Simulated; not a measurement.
**Run report: TaRu, single-point calculation**

System: TaRu (P4/mmm, 2 atoms in the cell).
Method: DFT, r2SCAN, plane waves, PAW, no spin polarisation.

The structure derives from an entry of the Crystallography Open Database.

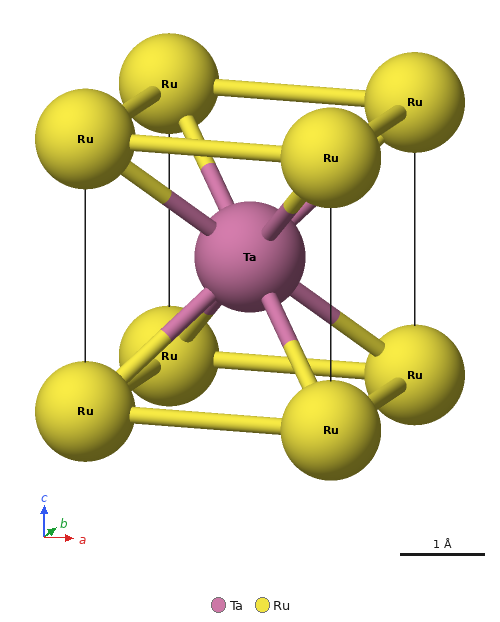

The input geometry (ball-and-stick view of the cell of the calculation, seen slightly off an axis).

Key numbers:

| quantity | value |
| --- | --- |
| outcome | converged |
| space group (tolerance 0.01 Å) | P4/mmm (123) |
| electrons treated | 29 |
| free energy | −15835.7133 eV |
| Fermi energy | 21.360 eV |
| gap on the k-point mesh | none (metallic) |
| pressure | −3.63 GPa |
| largest force (length of the vector) | under 0.001 eV/Å |
| hardware | 1 thread of Intel Xeon (Granite Rapids), 32 GiB of memory available, shared host |
| wall time | 3.4 s |
| peak memory | 0.46 GiB |

Notes:

Settings chosen away from the usual ones: scf.algorithm set to density_mixing; kpoints.mp_grid.grid set to [8, 8, 8] (from [16, 16, 16]). These settings are looser than, or depart from, a standard set-up, so the numbers are not reference values for this system. Spin–orbit coupling is left out, which matters for Ta.

The input:
```yaml
crystal:
  lattice:
    - [3.0917657751, 0.0, 0.0]
    - [0.0, 3.0917657751, 0.0]
    - [0.0, 0.0, 3.3324988652]
  atoms:
    - { symbol: Ta, position: [0.5, 0.5, 0.5] }
    - { symbol: Ru, position: [0.0, 0.0, 0.0] }
basis:
  ecutwfc: 500
kpoints:
  mp_grid: { grid: [8, 8, 8] }
hamiltonian:
  xc: r2scan
scf:
  occupations: { method: gaussian, width: 0.1 }
  algorithm: density_mixing
output:
  forces: true
  eigenvalues: true
  stress: true
```

Run as:
```bash
dft run input.yaml --threads 1 --pin off --max-ram 2560MiB --backend cpu --events-out ev --progress --plain --runs-dir out
```

Output:
```
Engine: dft, x86_64-unknown-linux-gnu
Pseudopotentials: kind: paw
Pseudopotential: Ta, paw, valence charge 13, recommended cutoff 500 eV (meta_gga), Ta.paw
Pseudopotential: Ru, paw, valence charge 16, recommended cutoff 500 eV (meta_gga), Ru.paw
Functional definition: r2SCAN
  parameter k0 = 0.174
  parameter k1 = 0.065
  parameter a1 = 4.9479
  exchange = r2scan_x(k0 = k0, k1 = k1, a1 = a1)
  correlation = r2scan_c
Crystal: 2 atoms, lattice volume = 31.855 Å³
Basis set: ecut = 500 eV, 805 PW (Γ), exchange–correlation on 96×96×100 points (64 copies of the dense FFT grid, shifted against one another)
Bands: 19, of which v1, the nominal top of the filled ones, is band 15 counted from 1 (14 counted from 0)
Symmetry: 16 space group operations
Space group: P4/mmm (ITA 123), of the structure as read, at distance tolerance 3.2e-5 Å
k-points: 75 of 512
Non-local potential: Ta, projectors of the file, l = 0: 3, l = 1: 2, l = 2: 2, l = 3: 1
Non-local potential: Ru, projectors of the file, l = 0: 3, l = 1: 2, l = 2: 2, l = 3: 1
PAW form: soft (Blöchl's): semilocal exchange-correlation on the pseudo side does not see the compensation charge
PAW frozen core: Ta, regenerated for the run's functional (the file was generated under x = pbe(κ = 0.804, μ = 0.2195149727645171), c = pbe(β = 0.06672455060314922))
PAW frozen core: Ru, regenerated for the run's functional (the file was generated under x = pbe(κ = 0.804, μ = 0.2195149727645171), c = pbe(β = 0.06672455060314922))
PAW one-centre angular grid: Ta, 590 points (default); XC on 160 Gauss nodes
PAW one-centre angular grid: Ru, 590 points (default); XC on 160 Gauss nodes
Initial density: superposition of atomic densities (neutral atoms: chi_scale 0, normalization atom), corrected by the library's trained network
Initial wavefunctions: pseudopotential atomic-orbital guess
Functional: x = r2scan, c = r2scan; τ floored in thin density (d = 2e-4 eV/Å³)
SCF iter   1: F=—  HF=-15835.693650 eV  |F-HF|=—  |Δ(HF+E_count)|=         —  Δρ=1.01e-2  dr2=1.33e-2  dr2_τ=3.34e-2  ethr=1.77e-3  ⟨swp⟩=5.2  Hψ=6392  notcnv=0
preconditioner: auto → none  [metal: Δε(μ)=0.003 eV  Ē_g=5.839 eV  σ=0.100 eV  W_gap=0.02  n_scr=6 (ndim 8)  ℏωp=23.7 eV  f_vac=0.000  D(μ)=2.85/eV (n_scr^D=28)  sad-step TF]
SCF iter   2: F=—  HF=-15835.713016 eV  |F-HF|=—  |Δ(HF+E_count)|=   1.94e-2  Δρ=5.91e-3  dr2=9.90e-3  dr2_τ=7.25e-4  ethr=4.57e-5  ⟨swp⟩=2.2  Hψ=3010  notcnv=0
SCF iter   3: F=—  HF=-15835.718913 eV  |F-HF|=—  |Δ(HF+E_count)|=   5.90e-3  Δρ=1.01e-2  dr2=5.15e-2  dr2_τ=4.45e-3  ethr=3.41e-5  ⟨swp⟩=2.1  Hψ=1981  notcnv=0  recentre
SCF iter   4: F=—  HF=-15835.712929 eV  |F-HF|=—  |Δ(HF+E_count)|=   5.98e-3  Δρ=2.86e-3  dr2=8.46e-4  dr2_τ=9.93e-5  ethr=3.41e-5  ⟨swp⟩=2.0  Hψ=1900  notcnv=0
SCF iter   5: F=—  HF=-15835.713314 eV  |F-HF|=—  |Δ(HF+E_count)|=   3.86e-4  Δρ=5.74e-4  dr2=1.71e-4  dr2_τ=1.10e-5  ethr=2.92e-6  ⟨swp⟩=2.6  Hψ=2480  notcnv=0
SCF iter   6: F=—  HF=-15835.713306 eV  |F-HF|=—  |Δ(HF+E_count)|=   7.93e-6  Δρ=1.14e-4  dr2=6.14e-6  dr2_τ=3.36e-7  ethr=5.90e-7  ⟨swp⟩=1.1  Hψ=1422  notcnv=0
SCF iter   7: F=—  HF=-15835.713310 eV  |F-HF|=—  |Δ(HF+E_count)|=   3.33e-6  Δρ=1.85e-5  dr2=8.79e-8  dr2_τ=6.50e-9  ethr=3.45e-10  ⟨swp⟩=4.7  Hψ=6145  notcnv=0
SCF iter   8: F=-15835.713310 eV  HF=-15835.713310 eV  |F-HF|=4.45e-8  |Δ(HF+E_count)|=   2.39e-8  Δρ=9.62e-6  dr2=5.35e-8  dr2_τ=3.72e-9  ethr=3.03e-10  ⟨swp⟩=2.7  Hψ=4978  notcnv=0
SCF 1 converged in 8 iterations: F = -15835.713310 eV  dr2 = 5.35e-8
  greatest PAW one-centre occupation: 0.998 electrons in one spin orbital (limit 2), on the Ta atom at site 0 (counted from 0), in its partial waves of l = 0
SCF converged after 8 iterations
Free energy (F): -15835.713310 eV
Harris-Foulkes:  -15835.713310 eV  (|F-HF|=4.45e-8)
Internal energy: -15835.699233 eV  (E = F + TS)
E sigma→0 (E₀):  -15835.706271 eV
Entropy (-TS):   -0.014077 eV (-7.039 meV/atom)
Fermi energy:    21.359880 eV
--- Per-component energies (eV) ---
  E_band       = -206.357219
  E_kinetic    = 880.254086
  E_local      = -1934.782144  (includes V_loc(G=0)·N_el)
  E_nonlocal   = 357.027834
  E_hartree    = 649.414695
  E_xc         = -388.694392
  E_vxc        = -489.006380  (∫ρ·V_xc dr)
  E_paw        = -11901.731671  (= ΣΔE_a)
  E_vpaw       = -348.700169  (= ΣTr[D̂ρ^β])
  E_aug_tail   = 0.000162  (compensation charges beyond the density's cutoff)
  E_vtau       = 30.014142  (kinetic-family band-sum trace: ∫τ·v_τ [+ j·A + Jᵃ·Aᵃ] dr)
  E_ewald      = -3496.120566
  E_core_change = -1.067236  (= ΣΔE_core)
  E_smearing   = -0.014077  (= −TS)
  E_closure    = 0.000000  (closes the sum)
  Σ components = -15835.713310   (vs F -15835.713310, Δ=0.00e0)
--- Forces (eV/Å), atoms counted from 1 ---
  atom   1  Ta     0.00000000    -0.00000000    -0.00000000
  atom   2  Ru    -0.00000000     0.00000000     0.00000000
  max |Σ_I F_I| component: 4.16e-29 eV/Å
--- Stress (GPa, compression-positive) ---
       -5.731799      -0.000000       0.000000
       -0.000000      -5.731799      -0.000000
        0.000000      -0.000000       0.565626
  P = ⅓ Tr σ = -3.6327 GPa (-36.327 kbar)
--- Band table (eV; the first three rows and the last of 75) ---
  k-point 0: bands = ["-54.0235", "-49.1629", "-23.2133", "-23.2072", "-23.2072", "-14.8967", "-14.7981", "-14.7981", "12.0938", "15.1447", "15.2993", "18.7001", "18.7001", "19.3236", "21.9456", "22.9946", "25.6460", "25.6763", "25.6763"]
  k-point 1: bands = ["-54.0225", "-49.1626", "-23.2210", "-23.2051", "-23.2051", "-14.9319", "-14.7996", "-14.7996", "12.4186", "15.3652", "15.4635", "18.7254", "18.7254", "19.4126", "21.5592", "22.9915", "24.8279", "24.8279", "25.4555"]
  k-point 2: bands = ["-54.0202", "-49.1616", "-23.2395", "-23.2003", "-23.2003", "-15.0160", "-14.8031", "-14.8031", "13.3268", "15.8980", "15.9417", "18.8168", "18.8168", "19.6483", "20.5891", "22.7818", "23.4151", "23.4151", "24.9841"]
  k-point 74: bands = ["-53.9946", "-49.1189", "-23.3311", "-23.3311", "-23.2396", "-15.1749", "-15.1749", "-15.0471", "17.0784", "17.4368", "17.4368", "17.9961", "18.4284", "18.4284", "20.9451", "21.4306", "25.4506", "26.3223", "29.0728"]
```
